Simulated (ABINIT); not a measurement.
# Band structure of RbBr

RbBr, cubic, space group Fm3̄m (No. 225), a = 6.854 Å. These bands were taken from a PBE calculation by ABINIT (a plane-wave cutoff of 517 eV). Dots are the computed points. Zero is the top of the valence band.

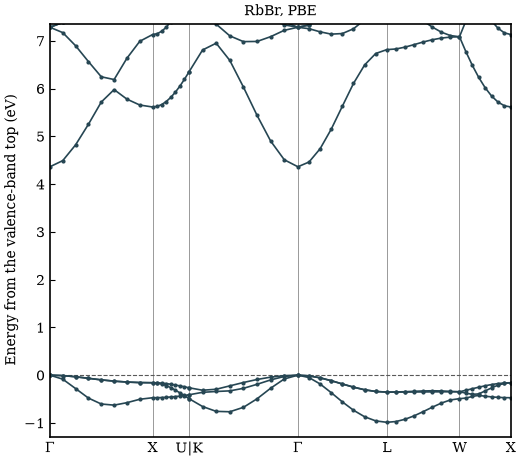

## Exercises

1. Where on the path does the valence band peak?
2. Where is the bottom of the conduction band?
3. Is the gap on this path direct, and how large is it?

## Answers

1. At Γ.
2. At Γ.
3. Direct, 4.36 eV.

Gaps from PBE tend to fall short of measured ones, often by a third or more. The run leaves out spin–orbit coupling, which splits some of these bands by up to a few tenths of an eV.

Wall times in the study that this comes from, which may hold more runs than are used here (ABINIT, PBE, RbBr, 2 atoms, cutoff 19 Ha), all on 1 thread of Arm Neoverse V2, shared host:

| run | k-mesh | wall time |
| --- | --- | --- |
| SCF | 6×6×6 | 10 s |
| bands | – | 19 s |

Each time is that of one step. Some steps read the files of earlier runs, which need not all be listed here.
